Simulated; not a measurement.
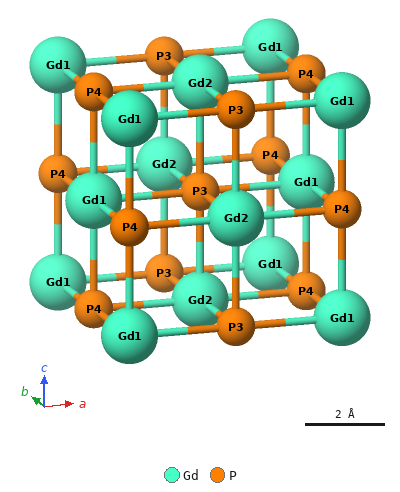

*The input geometry (ball-and-stick view of the cell 2 times as large as that of the calculation, set on its symmetry axes, seen slightly off an axis; atoms are numbered from 1 in the order of the input).*

**Run report: GdP, single-point calculation (part 1 of 2)**

GdP (Fm-3m, 4 atoms in the cell), computed with DFT, PBE, PAW with the program's default frozen-core files, scalar-relativistic, spin-polarised.

The structure derives from a Materials Project entry. It belongs to a series of runs on one base structure; here: moments start +-, PAW files. Figures and captions count atoms from 1; the log counts them from 0 in places.

### Output
```
Gd: projections on atomic orbitals take those of the free atom [Kr 4d10] 4f7 5s2 5p6 5d1 6s2, of charge +0.00 (hamiltonian.pseudopotentials.projection_atoms); the dataset's partial waves leave at most 2.5e-4 of an orbital's norm unspanned inside its sphere
Engine: dft, aarch64-unknown-linux-gnu
Pseudopotentials: kind: paw
Pseudopotential: Gd, paw, valence charge 18, recommended cutoff 420 eV (normal), Gd.paw
Pseudopotential: P, paw, valence charge 5, recommended cutoff 420 eV (normal), P.paw
Functional definition: PBE
  parameter kappa = 0.804
  parameter beta = 0.06672455060314922
  exchange = pbe_x(kappa = kappa, mu = beta*pi^2/3)
  correlation = pbe_c(beta = beta)
Crystal: 4 atoms, lattice volume = 94.553 Å³
Basis set: ecut = 420 eV, 1875 PW (Γ), exchange–correlation on 60×60×80 points (8 copies of the dense FFT grid, shifted against one another)
Bands: 36, of which v1, the nominal top of the filled ones, is band 23 counted from 1 (22 counted from 0)
Symmetry: 16 space group operations
Space group: P4/mmm (ITA 123), of the structure as read, at distance tolerance 4.6e-5 Å
Magnetic group: BNS 123.350 (UNI 1010), of the structure as read, at distance tolerance 4.6e-5 Å
k-points: 30 of 245
Non-local potential: Gd, projectors of the file, l = 0: 3, l = 1: 2, l = 2: 2, l = 3: 3
Non-local potential: P, projectors of the file, l = 0: 2, l = 1: 2, l = 2: 2
PAW form: soft (Blöchl's): semilocal exchange-correlation on the pseudo side does not see the compensation charge
PAW one-centre angular grid: Gd, 590 points (default); XC on 64 Gauss nodes
PAW one-centre angular grid: P, 110 points (default); XC on 64 Gauss nodes
Initial density: superposition of atomic densities (chi_scale 0.1, normalization cell, long waves kept (reshape's long-wave potential 0.00 eV rms))
Starting moments: Σ|m| = 14 μB on 2 of 4 sites
Starting magnetic order: antiferromagnet; a translation exchanges its spin sublattices: spin-degenerate at every k-point
Initial wavefunctions: pseudopotential atomic-orbital guess
Functional: x = pbe(κ = 0.804, μ = 0.2195149727645171), c = pbe(β = 0.06672455060314922)
iter 1 solved again at ethr=1.61e-3 eV; its pass at ethr=3.10e-3 eV (dr2=7.39e-1 eV) is discarded
SCF iter   1: F=—  HF=-20181.643823 eV  |F-HF|=—  |Δ(HF+E_count)|=         —  Δρ=2.39e-2 (↑2.39e-2 ↓2.39e-2)  dr2=7.38e-1  dr2_m=3.22e-1  M=0.000 μB ∫|m|=13.844 μB  β_m=0.30  ethr=1.61e-3  ⟨swp⟩=1.1  Hψ=5813  notcnv=0
Mixer restart at iter 1: flushing history
preconditioner: auto → Kerker (q_TF=auto, 2.420 Å⁻¹)  [metal: Δε(μ)=0.069 eV  Ē_g=10.645 eV  σ=0.050 eV  W_gap=0.33  n_scr=20 (ndim 8)  ℏωp=24.7 eV  f_vac=0.000  D(μ)=0.31/eV (n_scr^D=0)]
spin=Collinear: Kerker preconditioning applied to the charge; magnetization (m = ρ↑ − ρ↓) channel mixes plain (no charge-response kernel on spin).
SCF iter   2: F=—  HF=-20181.813794 eV  |F-HF|=—  |Δ(HF+E_count)|=   1.70e-1  Δρ=1.93e-2 (↑1.93e-2 ↓1.93e-2)  dr2=4.97e-1  dr2_m=2.06e-1  M=0.000 μB ∫|m|=13.893 μB  β_m=0.54  ethr=1.60e-3  ⟨swp⟩=2.0  Hψ=1265  notcnv=0
SCF iter   3: F=—  HF=-20182.282524 eV  |F-HF|=—  |Δ(HF+E_count)|=   4.69e-1  Δρ=4.29e-3 (↑4.29e-3 ↓4.29e-3)  dr2=2.54e-2  dr2_m=9.97e-3  M=0.000 μB ∫|m|=14.073 μB  β_m=0.71  ethr=1.08e-3  ⟨swp⟩=3.1  Hψ=2450  notcnv=0  defer=1
SCF iter   4: F=—  HF=-20182.305824 eV  |F-HF|=—  |Δ(HF+E_count)|=   2.33e-2  Δρ=1.38e-3 (↑1.38e-3 ↓1.38e-3)  dr2=7.23e-3  dr2_m=4.22e-4  M=0.000 μB ∫|m|=14.133 μB  β_m=0.63  ethr=5.51e-5  ⟨swp⟩=3.1  Hψ=2558  notcnv=0  defer=45
SCF iter   5: F=—  HF=-20182.303544 eV  |F-HF|=—  |Δ(HF+E_count)|=   2.28e-3  Δρ=4.23e-4 (↑4.23e-4 ↓4.23e-4)  dr2=7.03e-4  dr2_m=2.33e-5  M=0.000 μB ∫|m|=14.133 μB  β_m=0.81  ethr=1.57e-5  ⟨swp⟩=2.0  Hψ=2093  notcnv=0  defer=45
SCF iter   6: F=—  HF=-20182.303766 eV  |F-HF|=—  |Δ(HF+E_count)|=   2.22e-4  Δρ=1.66e-4 (↑1.66e-4 ↓1.66e-4)  dr2=6.55e-5  dr2_m=1.55e-6  M=0.000 μB ∫|m|=14.134 μB  β_m=0.91  ethr=1.53e-6  ⟨swp⟩=2.0  Hψ=2007  notcnv=0  defer=45
SCF iter   7: F=—  HF=-20182.303838 eV  |F-HF|=—  |Δ(HF+E_count)|=   7.20e-5  Δρ=4.44e-5 (↑4.44e-5 ↓4.44e-5)  dr2=6.82e-6  dr2_m=3.98e-7  M=0.000 μB ∫|m|=14.131 μB  β_m=0.92  ethr=1.42e-7  ⟨swp⟩=2.0  Hψ=1770  notcnv=0  defer=45
SCF iter   8: F=—  HF=-20182.303819 eV  |F-HF|=—  |Δ(HF+E_count)|=   1.86e-5  Δρ=1.11e-5 (↑1.11e-5 ↓1.11e-5)  dr2=3.71e-7  dr2_m=2.31e-9  M=0.000 μB ∫|m|=14.131 μB  β_m=0.96  ethr=1.48e-8  ⟨swp⟩=2.1  Hψ=1780  notcnv=0  defer=45
SCF iter   9: F=—  HF=-20182.303820 eV  |F-HF|=—  |Δ(HF+E_count)|=   2.90e-7  Δρ=1.85e-6 (↑1.85e-6 ↓1.85e-6)  dr2=5.06e-9  dr2_m=1.55e-9  M=0.000 μB ∫|m|=14.132 μB  β_m=0.98  ethr=8.06e-10  ⟨swp⟩=2.1  Hψ=1773  notcnv=0  defer=45
SCF iter  10: F=-20182.303820 eV  HF=-20182.303820 eV  |F-HF|=1.17e-9  |Δ(HF+E_count)|=   2.17e-8  Δρ=9.69e-7 (↑9.69e-7 ↓9.69e-7)  dr2=2.59e-9  dr2_m=3.10e-10  M=0.000 μB ∫|m|=14.132 μB  ethr=1.10e-11  ⟨swp⟩=13.2  Hψ=7397  notcnv=0
SCF 1 converged in 10 iterations: F = -20182.303820 eV  dr2 = 2.59e-9
  greatest PAW one-centre occupation: 0.999 electrons in one spin orbital (limit 2), on the Gd atom at site 1 (counted from 0), in its partial waves of l = 0
```

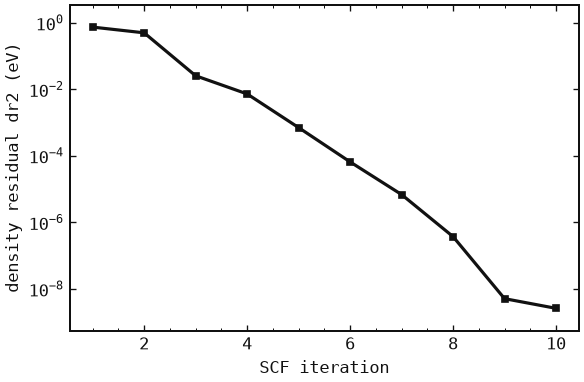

*Convergence of the self-consistent field: density residual dr2 against the SCF iteration.*

The residual falls at every step.

```
WARN: an SCF from ferromagnetic starting moments (-7.00, -7.00, 0.00, 0.00 Bohr magnetons, atom by atom) was not made, by what the run has read of turns of its moments that order reads lower: the deck asks for what bars it, or types moments that do (magnetization.spin_polarized, in the input reference, names some of the keys), or the run goes by scf.lower_state_search: light, the default, which as a rule tries one only behind a close that has lost an order of both signs, or on which an open d or half-filled 4f shell of a PAW file has lost a moment that was set nearer to Hund's than to what is left; or, under a Hubbard U, one that names an f shell that the input leaves bare beside given moments, or a larger moment for a shell of low spin that is given one. standard, with a start from the atoms, tries one behind each close (in a relaxation, ahead of its steps or at their end). To set out from that order, type those moments (crystal.atoms[].spin; where shells were raised to Hund's moment, beside crystal.symmetry.detect: false) under scf.lower_state_search: light. The bands of the close that named these starting moments, or of the one ahead of a search that led to it (under cold or Methfessel-Paxton smearing those of the Gaussian ahead of it) read a cost of -6.38 meV for the turn to them, carried on from a small turn
SCF converged after 10 iterations
Magnetization: 0.0000 μB (23.0000 up, 23.0000 down)
Absolute magnetization: 14.1316 μB (∫|ρ↑−ρ↓|, with the PAW one-centre terms)
Spin contamination: 7.0156 ħ² per cell (⟨S²⟩ above its minimum at these occupations)
Per-site moments (μB) at R_I (Å): [(6.9225370533745245, 1.18384922687625), (-6.9225370533745245, 1.18384922687625), (0.03437553429840414, 1.18384922687625), (-0.03437553429840414, 1.18384922687625)]
Free energy (F): -20182.303820 eV
Harris-Foulkes:  -20182.303820 eV  (|F-HF|=1.17e-9)
Internal energy: -20182.301136 eV  (E = F + TS)
E sigma→0 (E₀):  -20182.302478 eV
Entropy (-TS):   -0.002684 eV (-0.671 meV/atom)
Fermi energy:    10.850014 eV
--- Per-component energies (eV) ---
  E_band       = -33.703569
  E_kinetic    = 947.647236
  E_local      = -4504.732239  (includes V_loc(G=0)·N_el)
  E_nonlocal   = 644.308860
  E_hartree    = 1865.668564
  E_xc         = -592.213790
  E_vxc        = -630.832862  (∫ρ·V_xc dr)
  E_paw        = -14036.673717  (= ΣΔE_a)
  E_vpaw       = -221.427498  (= ΣTr[D̂ρ^β])
  E_aug_tail   = 0.000007  (compensation charges beyond the density's cutoff)
  E_ewald      = -4506.306058
  E_smearing   = -0.002684  (= −TS)
  E_closure    = 0.000000  (closes the sum)
  Σ components = -20182.303820   (vs F -20182.303820, Δ=0.00e0)
--- Forces (eV/Å), atoms counted from 1 ---
  atom   1  Gd     0.00000000     0.00000000     0.00000000
  atom   2  Gd     0.00000000     0.00000000     0.00000000
  atom   3  P      0.00000000    -0.00000000     0.00000000
  atom   4  P      0.00000000     0.00000000     0.00000000
  max |Σ_I F_I| component: 4.54e-30 eV/Å
--- Stress (GPa, compression-positive) ---
       -0.184411      -0.000000       0.000000
       -0.000000      -0.371669      -0.000000
        0.000000       0.000000      -0.371669
  P = ⅓ Tr σ = -0.3092 GPa (-3.092 kbar)
--- Band table (eV; the first three rows and the last of 60) ---
  k-point 0 ↑: bands = ["-33.5337", "-30.4787", "-10.9840", "-10.9094", "-10.9094", "-8.7804", "-8.6865", "-8.6865", "0.7576", "1.6713", "6.8574", "6.8574", "6.8811", "6.9072", "6.9312", "6.9312", "6.9348", "8.8109", "10.3752", "10.3752", "10.5595", "11.0192", "11.1085", "11.1085", "12.0773", "12.1542", "12.2923", "12.2923", "12.5632", "12.5632", "12.6322", "12.7104", "12.8015", "12.8015", "13.3027", "13.3668"]
  k-point 1 ↑: bands = ["-33.5337", "-30.4787", "-10.9857", "-10.9090", "-10.9090", "-8.7920", "-8.6870", "-8.6870", "0.9255", "1.6918", "6.8568", "6.8568", "6.8830", "6.9062", "6.9336", "6.9336", "6.9346", "8.4855", "10.0684", "10.3266", "10.3266", "10.6813", "10.9198", "10.9198", "12.0433", "12.1463", "12.1718", "12.1718", "12.2584", "12.4197", "12.5127", "12.5127", "13.3909", "13.4965", "13.4965", "14.3513"]
  k-point 2 ↑: bands = ["-33.5337", "-30.4787", "-10.9885", "-10.9084", "-10.9084", "-8.8105", "-8.6878", "-8.6878", "1.3111", "1.6246", "6.8557", "6.8557", "6.8776", "6.9046", "6.9342", "6.9377", "6.9377", "8.1907", "8.8043", "10.2418", "10.2418", "10.7074", "10.7074", "10.9847", "11.7764", "12.1105", "12.1105", "12.1344", "12.1602", "12.2009", "12.4983", "12.4983", "13.5787", "14.3698", "14.6950", "14.6950"]
  k-point 29 ↓: bands = ["-33.5251", "-30.4666", "-11.0238", "-11.0211", "-10.9640", "-8.8417", "-8.8389", "-8.7745", "1.9733", "2.0303", "6.8640", "6.8984", "6.8989", "6.9319", "6.9339", "6.9392", "6.9592", "8.3775", "8.5813", "8.9287", "9.1452", "9.2089", "9.4288", "11.9255", "11.9494", "12.1136", "12.1219", "12.1511", "12.1657", "12.2309", "13.4323", "13.4951", "14.8647", "14.9844", "15.3207", "15.9041"]
--- Löwdin populations: 4 sites ---
  site symbol       q [e]    m [muB]
     0     Gd     17.5772     7.0373
     1     Gd     17.5772    -7.0373
     2      P      5.3844     0.0496
     3      P      5.3844    -0.0496
  spilling = 0.001670 (of n_electrons = 46.000000)
```

### File populations.tsv
```
# site	symbol	l	j	q_up	q_dn
# orbitals = lowdin
# n_electrons = 46.000000
# spilling = 0.001670
# projection_atom_Gd: [Kr 4d10] 4f7 5s2 5p6 5d1 6s2
0	Gd	0_5S	-	0.985787	0.988531
0	Gd	0_6S	-	0.228921	0.213669
0	Gd	1_5P	-	2.993431	2.989754
0	Gd	2_5D	-	1.106761	0.959174
0	Gd	3_4F	-	6.992342	0.118799
1	Gd	0_5S	-	0.988531	0.985787
1	Gd	0_6S	-	0.213669	0.228921
1	Gd	1_5P	-	2.989754	2.993431
1	Gd	2_5D	-	0.959174	1.106761
1	Gd	3_4F	-	0.118799	6.992342
2	P	0_3S	-	0.732626	0.729192
2	P	1_3P	-	1.984387	1.938219
3	P	0_3S	-	0.729192	0.732626
3	P	1_3P	-	1.938219	1.984387
```

### File rho_z.tsv
```
# z_ang	rho[e/angstrom^3]	rho_spin[e/angstrom^3]
# format = dft-planar-average/11
# lattice	0.000000000	-2.869937520	2.869937520
# lattice	0.000000000	2.869937520	2.869937520
# lattice	-5.739875039	0.000000000	0.000000000
# sites	4
# site	64	0.000000000	0.000000000	0.000000000
# site	64	-2.869937520	0.000000000	2.869937520
# site	15	-2.869937520	0.000000000	0.000000000
# site	15	0.000000000	0.000000000	2.869937520
0.000000	1.122338e0	5.534107e-1
0.143497	1.068967e0	4.954822e-1
0.286994	9.222307e-1	3.540798e-1
0.430491	7.215001e-1	2.001941e-1
0.573988	5.195346e-1	8.997646e-2
0.717484	3.561843e-1	3.447262e-2
0.860981	2.432745e-1	1.369096e-2
1.004478	1.730301e-1	6.537479e-3
1.147975	1.329082e-1	3.326476e-3
1.291472	1.128055e-1	1.428052e-3
1.434969	1.067398e-1	-1.464878e-19
1.578466	1.128055e-1	-1.428052e-3
1.721963	1.329082e-1	-3.326476e-3
1.865459	1.730301e-1	-6.537479e-3
2.008956	2.432745e-1	-1.369096e-2
```

Timing: the run behind this (4 atoms in its input) took 9.1 s (wall time) on 2 threads of Arm Neoverse V1, with a peak memory of 0.5 GiB. Launch command: `dft run input.yaml --threads 2 --pin off --max-ram 6144MiB --backend cpu --events-out ev --progress --plain --runs-dir out`. The host was shared with other jobs. The program was a development build.
